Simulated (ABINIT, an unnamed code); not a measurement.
**Cs2LiGaF6 (P-3m1): changed settings of a GW run in ABINIT**

A base run on Cs2LiGaF6 (P-3m1), then changed inputs.

Main program and level: ABINIT 10.8.3; LDA and many-body steps on it, plane waves.

### Step 1. The starting structure

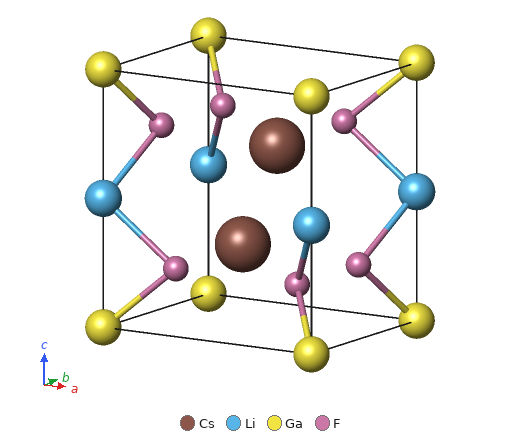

The cell as given, slightly off an axis (caesium brown, lithium blue, gallium yellow, fluorine pink). Bonds to atoms that aren't drawn are left out. Some periodic images of atoms are drawn too.

The cell and positions come from the Crystallography Open Database and are kept as given unless a step says otherwise. Spin-orbit coupling is left out unless a step names it.

### Step 2. Screening, 3×3×2 mesh, 151 bands, screening to 141.5 eV

This step: ABINIT 10.8.3; RPA screening on LDA, plane waves, norm-conserving pseudopotentials.

The RPA dielectric matrix is built and inverted for each q.

File run.abi:

```
acell 3*1.0 Angstrom
rprim 
  6.248999999972 0.000000000007 0.000000000000
  -3.124499999992 5.411792748221 0.000000000000
  0.000000000000 0.000000000000 5.086000000000
ntypat 4
znucl 55 3 31 9
natom 10
typat 1 1 2 3 4 4 4 4 4 4
xred 
  0.333333333333 0.666666666667 0.269900000000
  0.666666666667 0.333333333333 0.730100000000
  0.000000000000 0.000000000000 0.500000000000
  0.000000000000 0.000000000000 0.000000000000
  0.139000000000 0.278000000000 0.761800000000
  0.722000000000 0.861000000000 0.761800000000
  0.139000000000 0.861000000000 0.761800000000
  0.278000000000 0.139000000000 0.238200000000
  0.861000000000 0.722000000000 0.238200000000
  0.861000000000 0.139000000000 0.238200000000
pp_dirpath "pseudos"
pseudos "Cs.upf, Li.upf, Ga.upf, F.upf"
ecut 45
ngkpt 3 3 2
nshiftk 1
shiftk 0 0 0
kptopt 1
chksymbreak 0
istwfk *1
occopt 1
irdwfk 1
optdriver 3
nband 151
ecuteps 5.2
inclvkb 2
awtr 1
symchi 1
indata_prefix "in"
outdata_prefix "out"
tmpdata_prefix "tmp"
```

Run with:

```sh
OMP_NUM_THREADS=1 mpirun -n 4 abinit run.abi > log
```

What it wrote:

```text
.Version 10.8.3 of ABINIT. v10.8.2 released Aug 2026.

 Symmetries : space group P-3 m 1 (#164); Bravais hP (primitive hexag.)
[... echo of the input left out ...]
== DATASET  1 ==================================================================
-   mpi_nproc: 4, omp_nthreads: 1 (-1 if OMP is not activated)

--- !DatasetInfo
iteration_state: {dtset: 1, }
dimensions: {natom: 10, nkpt: 6, mband: 151, nsppol: 1, nspinor: 1, nspden: 1, mpw: 16782, }
cutoff_energies: {ecut:  45.0, pawecutdg:  -1.0, }
electrons: {nelect:   8.40000000E+01, charge:   0.00000000E+00, occopt:   1.00000000E+00, tsmear:   1.00000000E-02, }

 SCREENING: Calculation of the susceptibility and dielectric matrices

 Based on a program developped by R.W. Godby, V. Olevano, G. Onida, and L. Reining.
 Incorporated in ABINIT by V. Olevano, G.-M. Rignanese, and M. Torrent.
.Using double precision arithmetic ; gwpc =  8

[... cell and pseudopotentials left out ...]
--------------------------------------------------------------------------------

 ==== K-mesh for the wavefunctions ====
 Number of points in the irreducible wedge :     6
[... list of points left out ...]
 Together with 12 symmetry operations and time-reversal symmetry
 yields    18 points in the full Brillouin Zone.

 ==== Q-mesh for the screening function ====
 Number of points in the irreducible wedge :     6
[... list of points left out ...]
 Together with 12 symmetry operations and time-reversal symmetry
 yields    18 points in the full Brillouin Zone.

 setmesh: FFT mesh size selected  =    45x   45x   40
          total number of points  =        81000

 vcoul_init : cutoff-mode = AUXILIARY_FUNCTION
 q-points for optical limit:   1
     1)      0.000010    0.000020    0.000030

- screening: taking advantage of time-reversal symmetry
- Maximum band index for partially occupied states nbvw = 42
- Remaining bands to be divided among processors   nbcw = 109
- Number of bands treated by each node ~27

 Number of electrons calculated from density =   84.0000; Expected =   84.0000
 average of density, n =  0.072369
 r_s =    1.4886
 omega_plasma =   25.9497 [eV]

 calculating chi0 at frequencies [eV] :
  1    0.000000E+00    0.000000E+00
  2    0.000000E+00    2.594973E+01

--------------------------------------------------------------------------------
  q-point number  1        q = ( 0.000000, 0.000000, 0.000000) [r.l.u.]
--------------------------------------------------------------------------------
[... chi0 elements left out ...]
 For q-point:  0.000010 0.000020 0.000030
  dielectric constant =   2.1900
  dielectric constant without local fields =   2.4625

  Average fulfillment of the sum rule on Im[epsilon] for q-point    1 :     35.05  [%]
[... wings left out ...]
  q-point number  2        q = ( 0.333333, 0.000000, 0.000000) [r.l.u.]
--------------------------------------------------------------------------------
[... chi0 elements left out ...]
  Average fulfillment of the sum rule on Im[epsilon] for q-point    2 :     41.78  [%]

 [... 4 further q-points ...]
```

Run time: 4.6 min. Hardware: 4 MPI ranks of Intel Xeon Platinum 8488C (Sapphire Rapids), shared host; peak memory 4.2 GiB; 18 min of CPU time.

Numbers from this step:

* ε∞ with local fields, on this mesh, along the program's q direction: 2.19
* the same without local fields: 2.462
* plasma frequency: 25.95 eV
* plane waves in the screening matrix: 645

Local fields lower ε∞ by 11 %. On a Γ-centred mesh this coarse the value itself is usually too large, while a short band sum pulls it down.

### Step 3. Base

The self-energy is evaluated for the states that the input lists, and the levels follow from it, in one-shot runs by the linearised quasiparticle equation.

This step: G0W0 on LDA, plane waves, norm-conserving pseudopotentials.

Edit run.abi of step 2 so:

```diff
@@ -31,8 +31,15 @@
 irdwfk 1
-optdriver 3
+optdriver 4
 nband 151
+gwcalctyp 0
+ecutsigx 45
+symsigma 1
+nkptgw 1
+kptgw 
+  0.0000000000 0.0000000000 0.0000000000
+bdgw 
+  40 44
 ecuteps 5.2
-inclvkb 2
-awtr 1
-symchi 1
+irdscr 1
+ppmodel 1
 indata_prefix "in"
```

What it wrote:

```text
.Version 10.8.3 of ABINIT. v10.8.2 released Aug 2026.

 Symmetries : space group P-3 m 1 (#164); Bravais hP (primitive hexag.)
[... echo of the input left out ...]
== DATASET  1 ==================================================================
-   mpi_nproc: 4, omp_nthreads: 1 (-1 if OMP is not activated)

--- !DatasetInfo
iteration_state: {dtset: 1, }
dimensions: {natom: 10, nkpt: 6, mband: 151, nsppol: 1, nspinor: 1, nspden: 1, mpw: 16782, }
cutoff_energies: {ecut:  45.0, pawecutdg:  -1.0, }
electrons: {nelect:   8.40000000E+01, charge:   0.00000000E+00, occopt:   1.00000000E+00, tsmear:   1.00000000E-02, }

 SIGMA: Calculation of the GW corrections

 Based on a program developped by R.W. Godby, V. Olevano, G. Onida, and L. Reining.
 Incorporated in ABINIT by V. Olevano, G.-M. Rignanese, and M. Torrent.
.Using double precision arithmetic ; gwpc =  8

[... cell and pseudopotentials left out ...]
--------------------------------------------------------------------------------

 ==== K-mesh for the wavefunctions ====
 Number of points in the irreducible wedge :     6
[... list of points left out ...]
 Together with 12 symmetry operations and time-reversal symmetry
 yields    18 points in the full Brillouin Zone.

 ==== Q-mesh for screening function ====
 Number of points in the irreducible wedge :     6
[... list of points left out ...]
 Together with 12 symmetry operations and time-reversal symmetry
 yields    18 points in the full Brillouin Zone.

 vcoul_init : cutoff-mode = AUXILIARY_FUNCTION
 q-points for optical limit:   1
     1)      0.000010    0.000020    0.000030
 setmesh: FFT mesh size selected  =    64x   64x   60
          total number of points  =       245760

 Number of electrons calculated from density =   84.0000; Expected =   84.0000
 average of density, n =  0.072369
 r_s =    1.4886
 omega_plasma =   25.9497 [eV]

 === KS Band Gaps ===
  >>>> For spin  1
   Minimum direct gap =   5.9934 [eV], located at k-point      :   0.0000  0.0000  0.0000
   Fundamental gap    =   5.9934 [eV], Top of valence bands at :   0.0000  0.0000  0.0000
                                       Bottom of conduction at :   0.0000  0.0000  0.0000
 SIGMA fundamental parameters:
 PLASMON POLE MODEL  1
 number of plane-waves for SigmaX                16679
 number of plane-waves for SigmaC and W            645
 number of plane-waves for wavefunctions         16679
 number of bands                                   151
 number of independent spin polarizations            1
 number of spinorial components                      1
 number of k-points in IBZ                           6
 number of q-points in IBZ                           6
 number of symmetry operations                      12
 number of k-points in BZ                           18
 number of q-points in BZ                           18
 number of frequencies for dSigma/dE                 9
 frequency step for dSigma/dE [eV]                0.25
 number of omega for Sigma on real axis              0
 max omega for Sigma on real axis  [eV]           0.00
 zcut for avoiding poles [eV]                     0.10

 EPSILON^-1 parameters (SCR file):
 dimension of the eps^-1 matrix on file            645
 dimension of the eps^-1 matrix used               645
 number of plane-waves for wavefunctions         16679
 number of bands                                   151
 number of q-points in IBZ                           6
 number of frequencies                               2
 number of real frequencies                          1
 number of imag frequencies                          1

 matrix elements of self-energy operator (all in [eV])

 Perturbative Calculation

--- !SelfEnergy_ee
iteration_state: {dtset: 1, }
kpoint     : [   0.000,    0.000,    0.000, ]
spin       : 1
KS_gap     :    5.993
QP_gap     :   10.077
Delta_QP_KS:    4.083
data: !SigmaeeData |
     Band     E0 <VxcDFT>   SigX SigC(E0)      Z dSigC/dE  Sig(E)    E-E0       E
       40  -0.751 -22.267 -30.024   5.464   0.798  -0.253 -24.097  -1.830  -2.581
       41  -0.751 -22.267 -30.024   5.464   0.798  -0.253 -24.097  -1.830  -2.581
       42  -0.612 -22.365 -30.250   5.604   0.795  -0.257 -24.180  -1.814  -2.426
       43   5.381 -12.794  -7.850  -2.352   0.876  -0.142 -10.525   2.269   7.650
       44   7.752  -8.880  -4.161  -2.580   0.887  -0.128  -6.983   1.896   9.648

== END DATASET(S) ==============================================================
================================================================================

 -outvars: echo values of variables after computation  --------
           etotal      0.0000000000E+00
            nband         151
             nkpt           6
          spgroup         164
 [... the other variables as echoed above ...]

 Calculation completed.
```

Wall time 25 s (4 MPI ranks); peak memory 2.5 GiB.

This step gave:

```yaml
g0w0_gap_on_the_points_computed: 10.08 eV
starting_gap_on_the_mesh: 5.993 eV
k_of_the_valence_top: 0, 0, 0
k_of_the_conduction_bottom: 0, 0, 0
z_at_the_valence_top: 0.795
z_at_the_conduction_bottom: 0.876
least_direct_g0w0_gap_on_the_computed_points: 10.08 eV
```

The gap on the mesh goes from 5.99 eV to 10.08 eV, a correction of +4.08 eV.

### Step 4. Scissors in G

Edit run.abi of step 3 so:

```diff
@@ -44,2 +44,3 @@
 ppmodel 1
+mbpt_sciss 1.0 eV
 indata_prefix "in"
```

What it wrote:

```text
.Version 10.8.3 of ABINIT. v10.8.2 released Aug 2026.

 Symmetries : space group P-3 m 1 (#164); Bravais hP (primitive hexag.)
[... echo of the input left out ...]
== DATASET  1 ==================================================================
-   mpi_nproc: 4, omp_nthreads: 1 (-1 if OMP is not activated)

--- !DatasetInfo
iteration_state: {dtset: 1, }
dimensions: {natom: 10, nkpt: 6, mband: 151, nsppol: 1, nspinor: 1, nspden: 1, mpw: 16782, }
cutoff_energies: {ecut:  45.0, pawecutdg:  -1.0, }
electrons: {nelect:   8.40000000E+01, charge:   0.00000000E+00, occopt:   1.00000000E+00, tsmear:   1.00000000E-02, }

 SIGMA: Calculation of the GW corrections

 Based on a program developped by R.W. Godby, V. Olevano, G. Onida, and L. Reining.
 Incorporated in ABINIT by V. Olevano, G.-M. Rignanese, and M. Torrent.
.Using double precision arithmetic ; gwpc =  8

[... cell and pseudopotentials left out ...]
--------------------------------------------------------------------------------

 ==== K-mesh for the wavefunctions ====
 Number of points in the irreducible wedge :     6
[... list of points left out ...]
 Together with 12 symmetry operations and time-reversal symmetry
 yields    18 points in the full Brillouin Zone.

 ==== Q-mesh for screening function ====
 Number of points in the irreducible wedge :     6
[... list of points left out ...]
 Together with 12 symmetry operations and time-reversal symmetry
 yields    18 points in the full Brillouin Zone.

 vcoul_init : cutoff-mode = AUXILIARY_FUNCTION
 q-points for optical limit:   1
     1)      0.000010    0.000020    0.000030
 setmesh: FFT mesh size selected  =    64x   64x   60
          total number of points  =       245760

 Number of electrons calculated from density =   84.0000; Expected =   84.0000
[...]
number of symmetry operations                      12
 number of k-points in BZ                           18
 number of q-points in BZ                           18
 number of frequencies for dSigma/dE                 9
 frequency step for dSigma/dE [eV]                0.25
 number of omega for Sigma on real axis              0
 max omega for Sigma on real axis  [eV]           0.00
 zcut for avoiding poles [eV]                     0.10
 scissor energy [eV]                              1.00

 EPSILON^-1 parameters (SCR file):
 dimension of the eps^-1 matrix on file            645
 dimension of the eps^-1 matrix used               645
 number of plane-waves for wavefunctions         16679
 number of bands                                   151
 number of q-points in IBZ                           6
 number of frequencies                               2
 number of real frequencies                          1
 number of imag frequencies                          1

 matrix elements of self-energy operator (all in [eV])

 Perturbative Calculation

--- !SelfEnergy_ee
iteration_state: {dtset: 1, }
kpoint     : [   0.000,    0.000,    0.000, ]
spin       : 1
KS_gap     :    5.993
QP_gap     :   10.170
Delta_QP_KS:    4.177
data: !SigmaeeData |
     Band     E0 <VxcDFT>   SigX SigC(E0)      Z dSigC/dE  Sig(E)    E-E0       E
       40  -0.751 -22.267 -30.024   5.480   0.798  -0.253 -24.085  -1.818  -2.568
       41  -0.751 -22.267 -30.024   5.480   0.798  -0.253 -24.085  -1.818  -2.568
       42  -0.612 -22.365 -30.250   5.620   0.796  -0.257 -24.168  -1.802  -2.415
       43   5.381 -12.794  -7.850  -2.376   0.877  -0.141 -10.420   2.374   7.755
       44   7.752  -8.880  -4.161  -2.593   0.887  -0.127  -6.881   1.999   9.750

== END DATASET(S) ==============================================================
================================================================================

 -outvars: echo values of variables after computation  --------
           etotal      0.0000000000E+00
            nband         151
             nkpt           6
          spgroup         164
 [... the other variables as echoed above ...]

 Calculation completed.
```

Run time: 25 s. Hardware: 4 MPI ranks; peak memory 2.5 GiB.

Numbers from this step:

```yaml
g0w0_gap_on_the_points_computed: 10.17 eV
starting_gap_on_the_mesh: 5.993 eV
k_of_the_valence_top: 0, 0, 0
k_of_the_conduction_bottom: 0, 0, 0
z_at_the_valence_top: 0.796
z_at_the_conduction_bottom: 0.877
least_direct_g0w0_gap_on_the_computed_points: 10.17 eV
```

### Step 5. Unknown plasmon-pole model

Edit run.abi of step 4 so:

```diff
@@ -43,4 +43,3 @@
 irdscr 1
-ppmodel 1
-mbpt_sciss 1.0 eV
+ppmodel 7
 indata_prefix "in"
```

What it wrote:

```text
.Version 10.8.3 of ABINIT. v10.8.2 released Aug 2026.

 Symmetries : space group P-3 m 1 (#164); Bravais hP (primitive hexag.)
================================================================================
 Values of the parameters that define the memory need of the present run
     intxc =       0    ionmov =       0      iscf =       7    lmnmax =       8
     lnmax =       8     mgfft =      72  mpssoang =       4    mqgrid =    3089
     natom =      10  nloc_mem =       1    nspden =       1   nspinor =       1
    nsppol =       1      nsym =      12    n1xccc =    2501    ntypat =       4
    occopt =       1   xclevel =       1
-    mband =         151        mffmem =           1         mkmem =           2
       mpw =       16782          nfft =      311040          nkpt =           6
================================================================================
  Rough estimation (10% accuracy) of disk space for files :
================================================================================

--------------------------------------------------------------------------------
------------- Echo of variables that govern the present computation ------------
--------------------------------------------------------------------------------
 -outvars: echo values of preprocessed input variables --------
            acell      1.8897261259E+00  1.8897261259E+00  1.8897261259E+00 Bohr

             bdgw          40      44
      chksymbreak           0
             ecut      4.50000000E+01 Hartree
          ecuteps      5.20000000E+00 Hartree
         ecutsigx      4.50000000E+01 Hartree
          ecutwfn      4.50000000E+01 Hartree
-          fftalg         312
           irdscr           1
           irdwfk           1

              ixc       -1012
[...]
pspatm : epsatm=   21.89818218
         --- l  ekb(1:nproj) -->
[...]
pspatm: atomic psp has been read  and splines computed

- F Generated using ONCVPSP code by D. R. Hamann
-  9.00000   7.00000  201202                  znucl, zion, pspdat
12 -1012 2 -1 824                             pspcod,pspxc,lmax,lloc,mmax
     nproj     2     2     1     0
  pspatm : epsatm=    4.94580260
         --- l  ekb(1:nproj) -->
             0    6.487052    1.061847
             1   -4.029087   -1.312559
             2   -2.364936
 pspatm: atomic psp has been read  and splines computed

   8.12481486E+03                                ecore*ucvol(ha*bohr**3)
--------------------------------------------------------------------------------

 ==== K-mesh for the wavefunctions ====
 Number of points in the irreducible wedge :     6
 Reduced coordinates and weights :

     1)     0.00000000E+00  0.00000000E+00  0.00000000E+00       0.05556
     2)     3.33333333E-01  0.00000000E+00  0.00000000E+00       0.33333
     3)     3.33333333E-01  3.33333333E-01  0.00000000E+00       0.11111
[...]
Together with 12 symmetry operations and time-reversal symmetry
 yields    18 points in the full Brillouin Zone.

 ==== Q-mesh for screening function ====
 Number of points in the irreducible wedge :     6
 Reduced coordinates and weights :

[...]
5)     3.33333333E-01  0.00000000E+00  5.00000000E-01       0.33333
     6)     3.33333333E-01  3.33333333E-01  5.00000000E-01       0.11111

 Together with 12 symmetry operations and time-reversal symmetry
 yields    18 points in the full Brillouin Zone.

 vcoul_init : cutoff-mode = AUXILIARY_FUNCTION
 q-points for optical limit:   1
     1)      0.000010    0.000020    0.000030
 setmesh: FFT mesh size selected  =    64x   64x   60
          total number of points  =       245760

 Number of electrons calculated from density =   84.0000; Expected =   84.0000
 average of density, n =  0.072369
 r_s =    1.4886
 omega_plasma =   25.9497 [eV]

--- !BUG
message: |
    Wrong ppm%model: 7

--- !BUG
message: |
    Wrong ppm%model: 7

--- from the log ---
Wrong ppm%model: 7
```

Run time: 4.7 s. Hardware: 4 MPI ranks; peak memory 0.59 GiB.

The run stopped with an error after 4.7 s.

The program's words: Wrong ppm%model: 7

The fault put into this input: unknown plasmon-pole model.

### Step 6. Side by side

Times are wall times on 4 MPI ranks of Intel Xeon Platinum 8488C (Sapphire Rapids), shared host, good to a factor of about two. A run's time includes the screening step that it read.

```
          run   mesh  bands  screening cutoff (eV)  DFT gap (eV)  gap on the mesh (eV)  direct (eV)  ε∞ used   time
         base  3×3×2    151                  141.5         5.993                10.076       10.076     2.19  5 min
scissors in G  3×3×2    151                  141.5         5.993                10.170       10.170     2.19  5 min
```

### Step 7. What came out

```
base          : 10.076 eV
scissors in G : 10.170 eV
known limits  : not at the basis limit; no spin-orbit coupling; coarse k mesh
```

In words: Scissors in G: +0.094 eV against base (keys changed: mbpt_sciss). Bands and cutoff are finite, so the gap is not at the basis limit. The miss can reach some tenths of an eV and take either sign; the mesh is an error of its own. In the G0W0 runs levels were corrected at 1 k point alone, so a gap called «on the mesh» is the least over those, and an edge elsewhere would be missed. The 3×3×2 mesh is coarse for this cell, which bears on the long-range parts of exchange and screening. The many-body steps are scalar-relativistic: spin-orbit coupling is not in them.

[Paths, hosts, dates, memory and timing lines, banners, echoed tables and standing remarks are left out of the program output.]

[Logs are printed without paths, hosts, clocks, repeated set-up lines and the standing remarks that a program may print on its own settings, such as how far it seeks lower states.]

[Runs of the session that timed out or met a known fault of the program may be left out.]

[Hosts, paths, dates, database ids (printed as entryN), source tags and the programs' standing remarks are cut or masked in the printed files.]

[G0W0 gaps are taken among the corrected bands and points alone; a level outside them can change the order at an edge.]

[Where the unnamed code stands beside ABINIT at settings called matched, ABINIT's density can come from a denser mesh and the files from another edition; pairs whose starting gaps differed by over 0.03 eV were left out, so agreement reads better than it is.]
